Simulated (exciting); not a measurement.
# O K-edge absorption of TiZnO3, all-electron BSE, part 3 of 3

Aim: the O K absorption edge of TiZnO3 with the electron–hole interaction treated explicitly, and what each term of the kernel does.

exciting sodium; X-ray absorption, core-level Bethe-Salpeter equation, exchange and statically screened direct term, Tamm-Dancoff, all-electron LAPW+lo LDA.

So far. Step 5 (Independent particles): Maxima (height): 0.8 eV (0.64), 3.2 eV (0.83), 4.4 eV (0.74), 9.6 eV (0.61) and 12.6 eV (0.66); 3 lower ones aren't listed. Against the singlet run the r.m.s. difference is 55 %. Moving the earlier curve by +1.8 eV leaves 26 %. The highest maximum lies at 3.2 eV (0.83), against 1.6 eV (1.00). Step 6 (Exchange alone): Maxima (height): 0.9 eV (0.61), 3.2 eV (0.81), 4.5 eV (0.73), 9.6 eV (0.61) and 12.6 eV (0.67); 3 lower ones aren't listed.

**8. Local-field cutoff**

Changed against the first singlet run: cutoff of the screened term (bohr⁻¹) from 3 to 4.

input.xml reads:

```
<input>
  <title>TiZnO3</title>
  <structure speciespath="." autormt="false" epslat="1.0e-5">
    <crystal>
      <basevect>4.8463918632 2.7980656469 8.8715529282</basevect>
      <basevect>-4.8463918632 2.7980656469 8.8715529282</basevect>
      <basevect>0.0000000000 -5.5961312937 8.8715529282</basevect>
    </crystal>
    <species speciesfile="Zn.xml" rmt="2.106">
      <atom coord="0.3606760000 0.3606760000 0.3606760000"/>
      <atom coord="0.6393240000 0.6393240000 0.6393240000"/>
    </species>
    <species speciesfile="Ti.xml" rmt="2.004">
      <atom coord="0.1456020000 0.1456020000 0.1456020000"/>
      <atom coord="0.8543980000 0.8543980000 0.8543980000"/>
    </species>
    <species speciesfile="O.xml" rmt="1.453">
      <atom coord="0.7764600000 0.4367720000 0.0505000000"/>
      <atom coord="0.4367720000 0.0505000000 0.7764600000"/>
      <atom coord="0.0505000000 0.7764600000 0.4367720000"/>
      <atom coord="0.5632280000 0.9495000000 0.2235400000"/>
      <atom coord="0.2235400000 0.5632280000 0.9495000000"/>
      <atom coord="0.9495000000 0.2235400000 0.5632280000"/>
    </species>
  </structure>
  <groundstate do="skip" xctype="LDA_PW" ngridk="3 3 3" rgkmax="6.5" gmaxvr="14" nempty="8" swidth="0.001" maxscl="100" epsengy="1e-5"/>
  <xs xstype="BSE" ngridk="3 3 3" ngridq="3 3 3" vkloff="0.097 0.273 0.493" rgkmax="6.5" nempty="51" gqmax="4" lmaxapwwf="5" lmaxemat="2" broad="0.01654" tevout="true">
    <energywindow intv="18.054 19.671" points="439"/>
    <screening screentype="full" nempty="78"/>
    <BSE xas="true" xasspecies="3" xasatom="1" xasedge="K" bsetype="singlet" nstlxas="1 47"/>
    <qpointset>
      <qpoint>0 0 0</qpoint>
    </qpointset>
    <plan>
      <doonly task="xsgeneigvec"/>
      <doonly task="screen"/>
      <doonly task="scrcoulint"/>
    </plan>
  </xs>
</input>
```

The run is started by

```bash
$ OMP_NUM_THREADS=1 mpirun -n 2 exciting
```

Numbers of over 12 decimals in the logs are rounded to 6 here.

Output:

```text
| EXCITING SODIUM started for task xsgeneigvec ( 301)                          =
One-shot GS runs for BSE calculations
One-shot GS runs for k+qmt/2 grids
Info(xsgeneigvec): Generating eigenvectors for Q-point      1
Info(xsgeneigvec): Generation of eigenvectors finished
| EXCITING SODIUM started for task screen ( 430)                               =
Info(screenlauncher): Calculating screening for unshifted q-grid.
Info(screenlauncher): Number of q points:       6
Info(screenlauncher): lowest (partially)  unoccupied state:     49
Info(screenlauncher): highest (partially) occupied state  :     48
Info(screenlauncher): number of occupied states considered:   48
Info(screenlauncher): number of unoccupied states considered:   79
Info(screenlauncher): Starting loop over q-points
Info(screenlauncher): Screening for unshifted q-grid finished
Info(screenlauncher): Screening finished
| EXCITING SODIUM started for task scrcoulint ( 440)                           =
Info(scrcoulintlauncher): Setting up screened Coulomb interaction matrix W.
Info(scrcoulintlauncher): Using momentum transfer vectors from list :   1 to  1
Info(scrcoulintlauncher): Calculating screened Coulomb interaction matrix W
Info(scrcoulintlauncher): Momentum transfer list index: iqmt=  1
Info(scrcoulintlauncher): Momentum transfer: vqmtl=   0.000   0.000   0.000
Info(scrcoulintlauncher): Calculating RR block of W
Info(scrcoulint): Inspecting occupations...
Info(setranges_modxs): Number of non-reduced k-points:       27
Info(setranges_modxs): Number of states considered:      100
Info(setranges_modxs): Number of (partially) occupied states:        2
Info(setranges_modxs): Highest (partially) occupied states:       48
Info(setranges_modxs): Number of (partially) unoccupied states:       52
Info(setranges_modxs): Lowest (partially) unoccupied states:       49
Info(scrcoulint): Selecting transitions...
Info(select_transitions): Inspecting transitions in the  band interval:
  lowest occupied state:   1
  highest occupied state:   2
  lowest unoccupied state:  49
  highest unoccupied state:  95
  Opening gap with a scissor of:      0.000/H      0.000/eV
Info(select_transitions): Number of participating transitions:    2538
Info(scrcoulint): Size of file SCCLI will be about     0.049770 GB
Info(scrcoulint): Using q-grid
Info(scrcoulint): Number of reduced q-points:      6
Info(scrcoulint): Number of non-reduced q-points:     27
```

The job ended after 46 min (2 MPI ranks of Intel Xeon at 2.50GHz (Skylake/Cascade Lake), shared host).

The run was cut off at its time limit.

**9. The levels of theory side by side**

| level | curve passes 0.15 (eV) | highest maximum (eV) | its height |
| --- | --- | --- | --- |
| IP | -0.4 | 3.2 | 0.83 |
| RPA | -0.4 | 3.2 | 0.81 |
| singlet | -2.4 | 1.6 | 1.00 |

| E (eV) | IP | RPA | singlet |
| --- | --- | --- | --- |
| -5.0 | 0.01 | 0.01 | 0.03 |
| -4.0 | 0.02 | 0.02 | 0.05 |
| -3.0 | 0.02 | 0.02 | 0.09 |
| -2.0 | 0.04 | 0.04 | 0.28 |
| -1.0 | 0.08 | 0.08 | 0.88 |
| 0.0 | 0.32 | 0.30 | 0.60 |
| 1.0 | 0.61 | 0.60 | 0.77 |
| 2.0 | 0.35 | 0.34 | 0.85 |
| 3.0 | 0.79 | 0.75 | 0.63 |
| 4.0 | 0.65 | 0.64 | 0.43 |
| 5.0 | 0.47 | 0.48 | 0.33 |
| 6.0 | 0.36 | 0.35 | 0.57 |
| 7.0 | 0.49 | 0.49 | 0.53 |
| 8.0 | 0.55 | 0.54 | 0.47 |
| 9.0 | 0.50 | 0.50 | 0.51 |
| 10.0 | 0.54 | 0.55 | 0.46 |
| 11.0 | 0.45 | 0.45 | 0.51 |
| 12.0 | 0.65 | 0.65 | 0.45 |
| 13.0 | 0.65 | 0.66 | 0.28 |
| 14.0 | 0.44 | 0.46 | 0.22 |
| 15.0 | 0.32 | 0.33 | 0.18 |
| 16.0 | 0.27 | 0.28 | 0.18 |
| 17.0 | 0.23 | 0.24 | 0.22 |
| 18.0 | 0.32 | 0.32 | 0.20 |
| 19.0 | 0.25 | 0.26 | 0.14 |
| 20.0 | 0.20 | 0.20 | 0.17 |
| 21.0 | 0.24 | 0.24 | 0.19 |

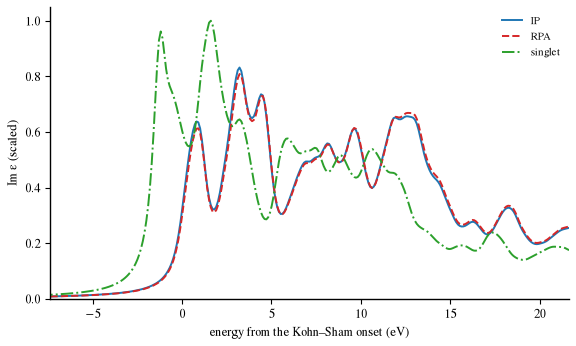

The spectrum at each level.

**10. Summary of results**

```
absorber and edge   : O K, atom 5
surroundings        : 1 Ti at 1.89 Å, 1 Zn at 2.05 Å, 1 Ti at 2.11 Å and 1 Zn at 2.26 Å (4-fold, site symmetry 1)
first bright state  : -1.29 eV from the Kohn–Sham onset, on this mesh
highest maximum     : 1.6 eV
cost of the BSE run : 1.6 h on 2 MPI ranks of Intel Xeon at 2.50GHz (Skylake/Cascade Lake), shared host; the last task ran on as many threads
```

What this shows: Is a core exciton bound? Yes on this mesh: the first bright state (over 5 % of the brightest) lies at -1.29 eV from the Kohn–Sham onset. Changing the half width (eV) from 0.45 to 1.35 alters the spectrum by 22 % r.m.s. Exchange alone changes the independent-particle spectrum by 3 % r.m.s. Binding energies aren't converged on 27 k points, and fine structure above the first lines is partly noise of the mesh. Exchange and the short-range direct term aren't converged in the kernel cutoff. The zero comes from the shifted mesh, which comes near the band minimum without meeting it. The Kohn–Sham onset, 503 eV, is no photon energy: the scale needs a rigid shift. No quasiparticle correction widens the gap or stretches the bands. Vibrations and energy-dependent lifetimes are left out. The structure is a Materials Project entry, computed there, and may be a hypothetical form.

[Banner, clock and machine lines of the logs are left out without a mark of their own.]

[Logs are printed without paths, hosts, clocks, repeated set-up lines and the standing remarks that a program may print on its own settings, such as how far it seeks lower states.]

[Hosts, paths, dates, database ids (printed as entryN), source tags and the programs' standing remarks are cut or masked in the printed files.]
